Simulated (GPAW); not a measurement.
# Angle-resolved view of monolayer T-ZrS2, strain +3 %, part 2 of 2

Wanted: the bands by layer, the work function or ionisation potential, and valence spectra of monolayer T-ZrS2, strain +3 %.

GPAW 26.7.0; DFT, PBEsol, PAW datasets of GPAW, plane waves, scalar-relativistic.

So far, gap on the k-mesh (eV): step 2 (relaxation) 1.37.

## (3) Layer-resolved bands, DOS and potential

The main run: bands along the zone's path, the DOS and the planar potential.

Contents of run.py:

```python
import json
import numpy as np
from ase import Atoms
from ase.parallel import paropen
from gpaw import GPAW, PW, FermiDirac, Mixer, MixerDif, setup_paths

setup_paths.insert(0, '.')
atoms = Atoms(['S', 'Zr', 'S'],
              cell=[[3.738899, 0.0, 0.0], [-1.86945, 3.237982, 0.0], [0.0, 0.0, 17.91564]],
              scaled_positions=[[0.333333, 0.666667, 0.577753], [0.0, 0.0, 0.5], [0.666667, 0.333333, 0.422247]],
              pbc=(True, True, True))
params = dict(mode=PW(420),
              xc='PBEsol',
              kpts={'size': (12, 12, 1), 'gamma': True},
              occupations=FermiDirac(0.02),
              nbands=-8,
              maxiter=200,
              txt='gs.txt',
              mixer=Mixer(0.05, 8, 80))
atoms.calc = calc = GPAW(**params)
atoms.get_potential_energy()
ef = calc.get_fermi_level()
nk, ns = len(calc.get_ibz_k_points()), calc.get_number_of_spins()
out = dict(free=atoms.get_potential_energy(force_consistent=True), ef=ef, nel=calc.get_number_of_electrons(), cell=atoms.cell[:], frac=atoms.get_scaled_positions(wrap=False),
           eig=[[calc.get_eigenvalues(k, s) for k in range(nk)] for s in range(ns)], forces=atoms.get_forces(apply_constraint=False))
out['v'] = calc.get_electrostatic_potential().mean(axis=(0, 1))
out['site_potential'] = calc.get_atomic_electrostatic_potentials()
dos = calc.dos(shift_fermi_level=False)
e = ef + np.arange(-30, 12, 0.05)
out['e'], out['dos'] = e - ef, dos.raw_dos(e, width=0.12)
kpts = [[0.333333, 0.333333, 0.0], [0.316667, 0.316667, 0.0], [0.3, 0.3, 0.0], [0.283333, 0.283333, 0.0], ..., [0.35, 0.3, 0.0]]  # list cut here
bands = calc.fixed_density(kpts=kpts, symmetry='off', txt='bands.txt', convergence={'bands': -2})
out['band_e'] = [[bands.get_eigenvalues(k, s) for k in range(len(kpts))] for s in range(ns)]
bands.write('bands.gpw', mode='all')
with paropen('out.json', 'w') as f:
    json.dump(out, f, default=lambda a: a.tolist())
```

The run is started by

```bash
$ gpaw-setup -f PBEsol S > setup.log
$ gpaw-setup -f PBEsol Zr > setup.log
$ OMP_NUM_THREADS=1 mpirun -n 2 gpaw python run.py > run.log
```

Numbers of over 12 decimals in the logs are rounded to 6 here.

Log:

```text
__  _  _
 | _ |_)|_||  |
 |__||  | ||/\| - 26.7.0

units:  Angstrom and eV
cores:  2
OpenMP: True

Versions:

Paths:
        _gpaw.cpython-312-x86_64-linux-gnu.so

Git-hashes:

OMP_NUM_THREADS: 1

Environment variables:
  GPAW_CPUPY:          False
  GPAW_DEBUG:          False
  GPAW_MPI_BACKEND:    cgpaw
  GPAW_MPI_OPTIONS:    None
  GPAW_NO_C_EXTENSION: False
  GPAW_NO_GPU_MPI:     False
  GPAW_TRACE:          False
  GPAW_USE_GPUS:       False

Input parameters:
  mode=PW(ecut=420.0),
  kpts=MonkhorstPack(size=(12, 12, 1), gamma=True),
  maxiter=200,
  mixer=Pulay(name='pulay', nmaxold=8, beta=0.05, weight=80, sigma=0.015, g_ss=None),
  nbands=-8,
  occupations=Occupations(name='fermi-dirac', width=0.02, fixmagmom=False),
  xc=XC(name='PBEsol')

Diagonalizing LCAO Hamiltonian
Converting LCAO to pw mode

        S

       Zr
            S

Atoms  # Å, Bohr magnetons
|   | symbol |         x |        y |         z |    initial magnetic moments |
|---|--------|-----------|----------|-----------|-----------------------------|
| 0 |      S | -0.000002 | 2.158656 | 10.350815 | ( 0.0000,  0.0000,  0.0000) |
| 1 |     Zr |  0.000000 | 0.000000 |  8.957820 | ( 0.0000,  0.0000,  0.0000) |
| 2 |      S |  1.869451 | 1.079326 |  7.564825 | ( 0.0000,  0.0000,  0.0000) |

Unit cell  # Å
| periodic |         x |        y |         z |   lengths |     angles |
|----------|-----------|----------|-----------|-----------|------------|
|      yes |  3.738899 | 0.000000 |  0.000000 |  3.738899 |  90.000000 |
|      yes | -1.869450 | 3.237982 |  0.000000 |  3.738900 |  90.000000 |
|      yes |  0.000000 | 0.000000 | 17.915640 | 17.915640 | 120.000003 |

Number of symmetries: 2
Symmetry operations  # r_c * U_cc + t_c -> r_c
|   | kind |            matrix            |
|---|------|------------------------------|
| 0 |  E   |  1, 0, 0,  0, 1, 0,  0, 0, 1 |
| 1 |  i   | -1, 0, 0,  0,-1, 0,  0, 0,-1 |

BZ-sampling:
  Number of BZ points: 144
  Number of IBZ points: 74

  Monkhorst-Pack size: [12, 12, 1]
  Monkhorst-Pack shift: [0.041667, 0.041667, 0.0]

K-points  # in reciprocal-cell coordinates
|     |                                coordinates |     weight |
|-----|--------------------------------------------|------------|
|   0 | ( -0.00000000,  -0.00000000,   0.00000000) | 0.00694444 |
|   1 | ( -0.00000000,   0.08333333,   0.00000000) | 0.01388889 |
|   2 | ( -0.00000000,   0.16666667,   0.00000000) | 0.01388889 |
|   3 | ( -0.00000000,   0.25000000,   0.00000000) | 0.01388889 |
|   4 | ( -0.00000000,   0.33333333,   0.00000000) | 0.01388889 |
|   5 | ( -0.00000000,   0.41666667,   0.00000000) | 0.01388889 |
|   6 | ( -0.00000000,   0.50000000,   0.00000000) | 0.00694444 |
|   7 | (  0.08333333,  -0.41666667,   0.00000000) | 0.01388889 |
|   8 | (  0.08333333,  -0.33333333,   0.00000000) | 0.01388889 |
|   9 | (  0.08333333,  -0.25000000,   0.00000000) | 0.01388889 |
| ... |                                            |            |
|  73 | (  0.50000000,   0.50000000,   0.00000000) | 0.00694444 |

Plane wave coefficients: 4259
Cutoff: 420.0 eV

Spin-components: 1 (collinear spins)
Bands:           20
Projectors:      16
Spin-degeneracy: 2
Datatype:        complex128

  Storage: CPU
  Wave functions: 100_853_120 bytes (50_426_560 per core)
  Projectors: 115_981_088 bytes (57_990_544 per core)

Parallelization:
  kpt:    2
  domain: 1
  band:   1

Density:
  Valence electrons: 24.0
  Components: 1
  Grid points: [18 18 90]
  Charge: 0.0  # |e|

Potential:
  Grid points: [18 18 90]

species:
  S:
    name:    Sulfur
    Z:       16.0
    valence: 6
    core:    10
    charge:  0.0  # [|e|]
    compensation charges:
      type: gauss
      rc: 0.24  # [Å]
      lmax: 2
    cutoffs:
      filter: 1.77  # [Å]
      core: 1.66  # [Å]
    projectors
    | kind |    occ | energy [eV] | rcut [Å] |
    |------|--------|-------------|----------|
    |   3s |  2.000 |     -17.192 |    0.974 |
    |   3p |  4.000 |      -6.978 |    0.979 |
    |    s |        |      10.020 |    0.974 |
    |    p |        |      20.234 |    0.979 |
    |    d |        |       0.000 |    0.900 |

    Using partial waves for S as LCAO basis

  Zr:
    name:    Zirconium
    Z:       40.0
    valence: 12
    core:    28
    charge:  0.0  # [|e|]
    compensation charges:
      type: gauss
      rc: 0.40  # [Å]
      lmax: 2
    cutoffs:
      filter: 2.39  # [Å]
      core: 1.59  # [Å]
    projectors
    | kind |    occ | energy [eV] | rcut [Å] |
    |------|--------|-------------|----------|
    |   4s |  2.000 |     -54.429 |    1.323 |
    |   5s |  2.000 |      -4.463 |    1.323 |
    |   4p |  6.000 |     -32.434 |    1.334 |
    |   5p |  0.000 |      -1.454 |    1.334 |
    |   4d |  2.000 |      -3.613 |    1.244 |
    |    d |        |      23.598 |    1.244 |

    Using partial waves for Zr as LCAO basis

Reference energy: -119518.249540  # eV

eigensolver:
  PPCG
  Converge bands: occupied
  niter=2

density mixing:
  Pulay-Mixer
  Linear mixing parameters: 0.05
  Old densities: 8
  Fourier metric: weight=80, sigma=0.015

occupation numbers:
  Fermi-Dirac:
    width: 0.0200  # eV

poisson solver:
  ecut: 3360.0  # eV

xc functional:
  name: PBEsol with 2 nearest neighbor stencil

Initialization done in: 3.525 s

convergence criteria:
- Maximum [total energy] change in last 3 cyles: 0.0005 eV / valence electron
- Maximum integral of absolute [dens]ity change: 0.0001 electrons / valence electron
- Maximum integral of absolute [eigenst]ate change: 4e-08 eV^2 / valence electron
maximum number of iterations: 200

SCF iterations
|iter     |     time |      energy | eigst |  dens |
|---------|----------|-------------|-------|-------|
|iter:   1|          |  -22.033600 | +0.33 |       |
|iter:   2|          |  -21.874531 | -1.37 | -1.03 |
|iter:   3|          |  -21.312171 | -1.21 | -1.08 |
|iter:   4|          |  -21.282385 | -2.35 | -1.38 |
|iter:   5|          |  -21.261270 | -2.14 | -1.46 |
|iter:   6|          |  -21.277046 | -2.47 | -1.72 |
|iter:   7|          |  -21.259554 | -2.61 | -1.96 |
|iter:   8|          |  -21.259723 | -4.11 | -2.79 |
|iter:   9|          |  -21.259567c| -4.13 | -2.88 |
|iter:  10|          |  -21.259547c| -5.34 | -3.22 |
|iter:  11|          |  -21.259541c| -5.75 | -3.49 |
|iter:  12|          |  -21.259541c| -6.97 | -4.04c|
|iter:  13|          |  -21.259541c| -7.68c| -4.56c|

Converged in 13 steps
SCF loop duration: 56.652 s (4.358 s/step)
Energy contributions relative to reference atoms: (reference = -119518.249540)

Energy contributions:
  Kinetic:          14.435472
  Coulomb:         -18.526536
  Zero:              0.270349
  External:          0.000000
  Xc:              -17.438827
  Entropy:          -0.000000
  Spinorbit:         0.000000
  ----------------------------
  Free energy:     -21.259541
  Extrapolated:    -21.259541

dipole moment: (-6.833982, -11.836809, 0.000005)  # |e|*Ang

Fermi level: -2.496
Eigenvalues  # (at kpt = [-0.000, -0.000, 0.000])
| band index |      eig [eV] | occ [0-2] |
|------------|---------------|-----------|
|          0 |       -51.740 |     2.000 |
|        ... |               |           |
|          4 |       -15.257 |     2.000 |
|          5 |       -14.014 |     2.000 |
|          6 |        -6.502 |     2.000 |
|          7 |        -5.708 |     2.000 |
|          8 |        -5.708 |     2.000 |
|          9 |        -3.604 |     2.000 |
|         10 |        -2.988 |     2.000 |
|         11 |        -2.988 |     2.000 |
|         12 |        -1.340 |     0.000 |
|         13 |        -1.340 |     0.000 |
|         14 |        -0.189 |     0.000 |
|         15 |         2.452 |     0.000 |
|         16 |         2.452 |     0.000 |
|         17 |         2.618 |     0.000 |
|         18 |         3.074 |     0.000 |
|         19 |         3.744 |     0.000 |

Gap: 1.373 eV
Transition (v -> c):
  (s=0, k=0, n=11, [-0.00, -0.00, 0.00]) -> (s=0, k=73, n=12, [0.50, 0.50, 0.00])
Direct/indirect transitions are different
Direct gap: 1.647 eV
Transition at: (s=0, k=0, n=11, [-0.00, -0.00, 0.00])

Forces  # eV/Ang
|        x |        y |        z |
|----------|----------|----------|
|  0.00002 |  0.00001 |  0.01132 |  # S    0
|  0.00000 |  0.00000 |  0.00000 |  # Zr   1
| -0.00002 | -0.00001 | -0.01132 |  # S    2

Force computation time: 0.296  # s

timing:  # [seconds]
  Total:  125.040  # ━━━━━━━━━━━━━━━━━━━━━━━━━━━━━━━━━━━━━━━━━━━━━━━━━━━━━━━━
  Init:     3.099  # ━╸
  SCF:     56.652  # ━━━━━━━━━━━━━━━━━━━━━━━━━╸
  Forces:   0.296  #

Max RSS: 362.996  # MiB
```

It took 2.1 min on 2 MPI ranks of Intel Xeon at 2.80GHz (Skylake/Cascade Lake), shared host.

This step gave:

```
free energy                                                         : -21.26 eV
Fermi energy                                                        : -2.496 eV
gap on the k-mesh                                                   : 1.373 eV
ionisation potential, upper face                                    : 6.566 eV
upper vacuum level less the lowest empty level (Kohn–Sham affinity) : 5.192 eV
ionisation potential, lower face                                    : 6.566 eV
```

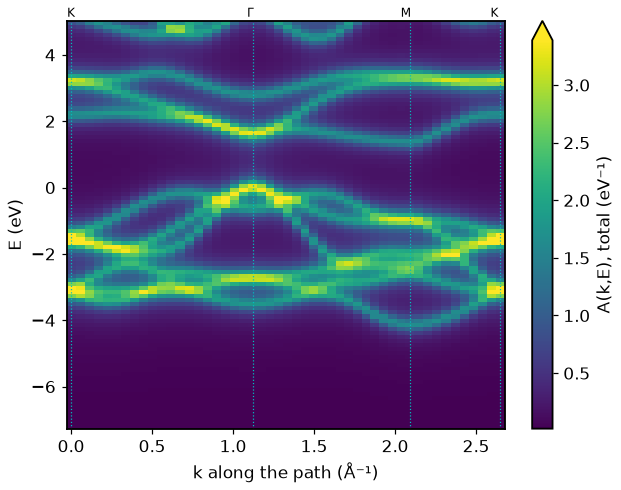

A(k,E), total over k along the path and E. Zero: valence-band maximum.

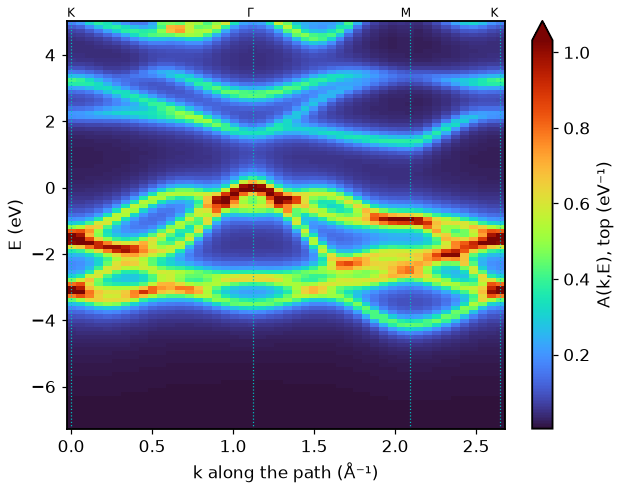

A(k,E), top over k along the path and E. Zero: valence-band maximum.

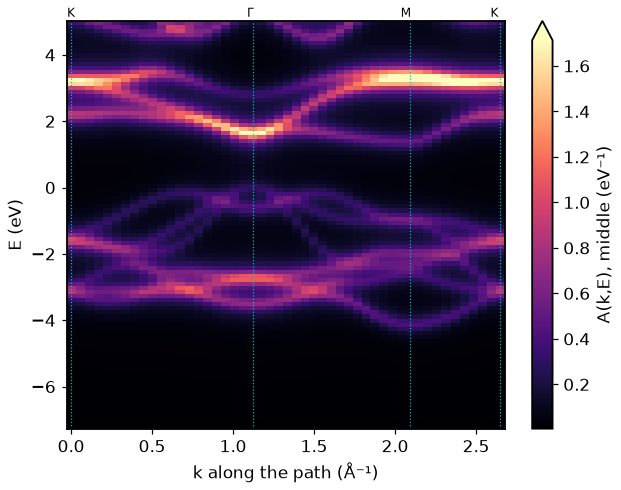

A(k,E), middle over k along the path and E. Zero: valence-band maximum.

Peaks of A(k,E) at the labelled points: for each region the eleven nearest the zero at most, each over 6 % of that point's highest, and the highest may be left out; weight and spread sum the levels within three half widths or 0.3 eV, so near peaks share levels. Peaks of the spectral function, the first 40 of 48 rows:

| point | weight on | E (eV) | A (1/eV) | weight near the peak | rms spread of levels (eV) |
| --- | --- | --- | --- | --- | --- |
| K | total | -3.09 | 4.588 | 3 | 0.049 |
| K | total | -1.59 | 4.043 | 3 | 0.103 |
| K | total | 2.21 | 1.747 | 1 | 0 |
| K | total | 3.19 | 3.279 | 2 | 0 |
| K | top | -3.09 | 1.322 | 0.866 | 0.051 |
| K | top | -1.57 | 1.216 | 0.941 | 0.108 |
| K | top | 2.21 | 0.213 | 0.118 | 0 |
| K | top | 3.19 | 0.431 | 0.261 | 0 |
| K | middle | -3.11 | 0.886 | 0.567 | 0.044 |
| K | middle | -1.61 | 1.059 | 0.681 | 0.059 |
| K | middle | 2.21 | 0.911 | 0.523 | 0 |
| K | middle | 3.19 | 1.84 | 1.129 | 0 |
| Γ | total | -3.51 | 1.81 | 1 | 0 |
| Γ | total | -2.73 | 3.318 | 2 | 0 |
| Γ | total | -0.61 | 1.971 | 1 | 0 |
| Γ | total | -0.01 | 3.416 | 2 | 0 |
| Γ | total | 1.65 | 3.308 | 2 | 0 |
| Γ | total | 2.79 | 1.738 | 1 | 0 |
| Γ | top | -3.51 | 0.458 | 0.259 | 0 |
| Γ | top | -2.73 | 0.67 | 0.398 | 0 |
| Γ | top | -0.61 | 0.558 | 0.273 | 0 |
| Γ | top | -0.01 | 1.194 | 0.716 | 0 |
| Γ | top | 1.65 | 0.34 | 0.189 | 0 |
| Γ | top | 2.79 | 0.46 | 0.273 | 0 |
| Γ | middle | -3.51 | 0.701 | 0.393 | 0 |
| Γ | middle | -2.73 | 1.206 | 0.729 | 0 |
| Γ | middle | -0.61 | 0.434 | 0.241 | 0 |
| Γ | middle | -0.01 | 0.303 | 0.144 | 0 |
| Γ | middle | 1.65 | 1.766 | 1.097 | 0 |
| Γ | middle | 2.79 | 0.333 | 0.17 | 0 |
| M | total | -4.13 | 1.669 | 1 | 0 |
| M | total | -2.39 | 2.738 | 3 | 0.251 |
| M | total | -2.01 | 2.27 | 3 | 0.251 |
| M | total | -0.97 | 3.324 | 2 | 0.005 |
| M | total | 1.37 | 1.673 | 1 | 0 |
| M | total | 3.31 | 2.749 | 2 | 0.085 |
| M | top | -4.13 | 0.444 | 0.265 | 0 |
| M | top | -2.53 | 0.799 | 0.879 | 0.255 |
| M | top | -2.01 | 0.646 | 0.879 | 0.255 |
| M | top | -0.97 | 1.056 | 0.64 | 0.005 |

From the valence-band maximum. The planar mean, electrostatic potential by z:

```
z (Å)  planar mean, electrostatic potential (eV)
    0                                       6.57
    1                                       6.57
    2                                       6.57
    3                                       6.57
    4                                       6.57
    5                                       6.55
    6                                       6.29
    7                                      0.310
    8                                      -6.67
    9                                      -15.4
   10                                      -7.82
   11                                       1.67
   12                                       6.36
   13                                       6.56
   14                                       6.57
   15                                       6.57
   16                                       6.57
   17                                       6.57
```

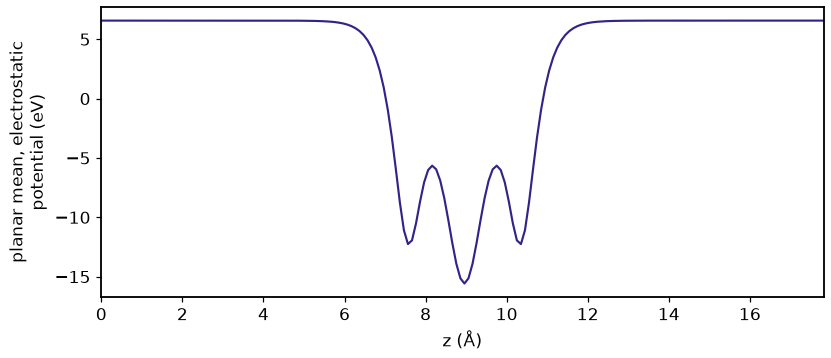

Planar mean, electrostatic potential against z.

The DOS has structure finer than the step of the table below, so its rows give means over 1 eV, whole bins alone (the curve runs from -13.5 to 5.69 eV). Peaks (eV: height): -11.1: 8.34, -3.0: 5.69, -2.0: 4.59, -0.9: 4.35, 2.0: 3.09, 3.3: 6.42, 5.1: 3.97.

The DOS by E, zero at the valence-band maximum; means over each step:

```
E (eV)  DOS (states/eV/cell)
   -13                3.0e-4
   -12                 0.867
   -11                  3.13
   -10                     0
    -9                     0
    -8                     0
    -7                     0
    -6                     0
    -5                     0
    -4                 0.887
    -3                  3.74
    -2                  3.80
    -1                  2.60
     0                 0.979
     1                 0.205
     2                  2.22
     3                  3.39
     4                 0.253
     5                  2.66
```

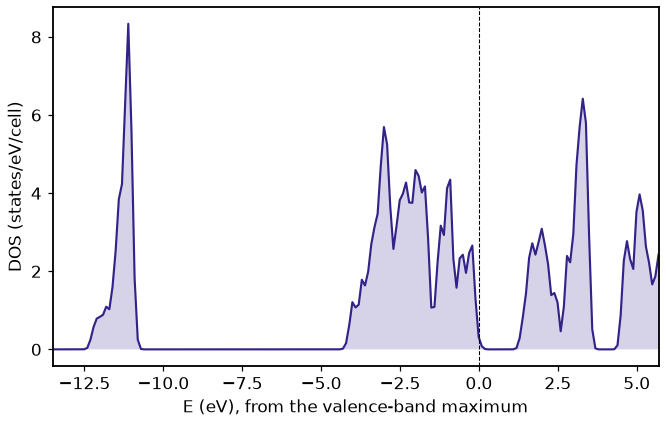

DOS, plotted against E.

Electrostatic potential energy averaged over the atom's compensation charge by atom:

| atom | electrostatic potential energy averaged over the atom's compensation charge (eV) |
| --- | --- |
| S1 | -189 |
| Zr2 | -102 |
| S3 | -189 |

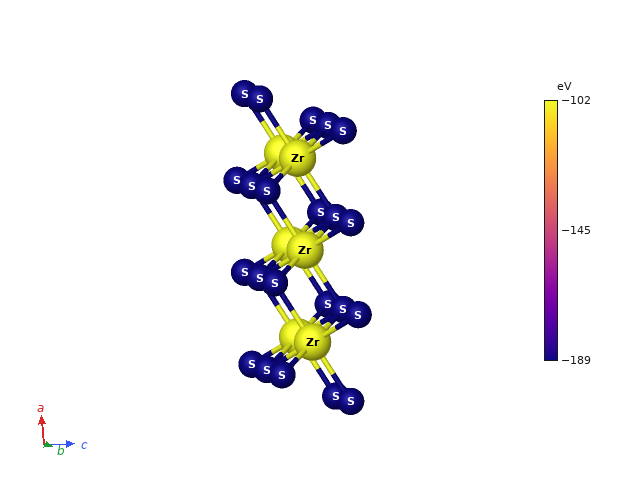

Atoms coloured by electrostatic potential energy averaged over the atom's compensation charge. 2×1×1 cells are drawn. Some periodic images of atoms are drawn too.

States with weight above 0.08 nearest the zero at K of the zone, within the window kept, -4.1 to 5.0 eV (levels that the program groups as degenerate share a row):

```
E (eV)  weight, total  weight, top  weight, middle
 -3.13           2.00         0.55            0.43
 -3.02           1.00         0.32            0.13
 -1.60           2.00         0.56            0.63
 -1.39           1.00         0.38            0.05
  2.20           1.00         0.12            0.52
  3.20           2.00         0.26            1.13
```

States with weight above 0.08 nearest the zero at Γ of the zone, within the window kept, -4.1 to 5.0 eV (levels that the program groups as degenerate share a row):

```
E (eV)  weight, total  weight, top  weight, middle
 -3.51           1.00         0.26            0.39
 -2.72           2.00         0.40            0.73
 -0.62           1.00         0.27            0.24
  0.00           2.00         0.72            0.14
  1.65           2.00         0.19            1.10
  2.80           1.00         0.27            0.17
```

States with weight above 0.08 nearest the zero at M of the zone, within the window kept, -4.1 to 5.0 eV (levels that the program groups as degenerate share a row):

```
E (eV)  weight, total  weight, top  weight, middle
 -4.12           1.00         0.27            0.25
 -2.59           1.00         0.33            0.16
 -2.36           1.00         0.26            0.21
 -1.98           1.00         0.28            0.30
 -0.98           1.00         0.33            0.12
 -0.97           1.00         0.31            0.23
  1.37           1.00         0.23            0.30
  3.22           1.00         0.03            0.82
  3.39           1.00         0.06            0.68
```

The largest force component on a free atom is 0.011 eV/Å, so the atoms are at rest for these settings too.

## (4) Results

```yaml
ionisation_potential: 6.57 eV
electron_affinity_kohn_sham: 5.19 eV
```

What this shows: The valence top of monolayer T-ZrS2, strain +3 % lies 6.57 eV below the vacuum and the lowest empty level 5.19 eV. The gap on the path is indirect, from Γ to M. The strain counts from the parent's lattice, not from this functional's own. The affinity uses the Kohn–Sham gap, which is too small, so the true affinity is lower and the true ionisation potential usually higher.

[Logs are printed without paths, hosts, clocks, repeated set-up lines and the standing remarks that a program may print on its own settings, such as how far it seeks lower states.]

[Hosts, paths, dates, database ids (printed as entryN), source tags and the programs' standing remarks are cut or masked in the printed files.]

[Maps of the electrostatic potential energy from the unnamed code leave out the sawtooth potential of an applied field or a dipole correction, so their vacuum need not be flat; work functions include it.]
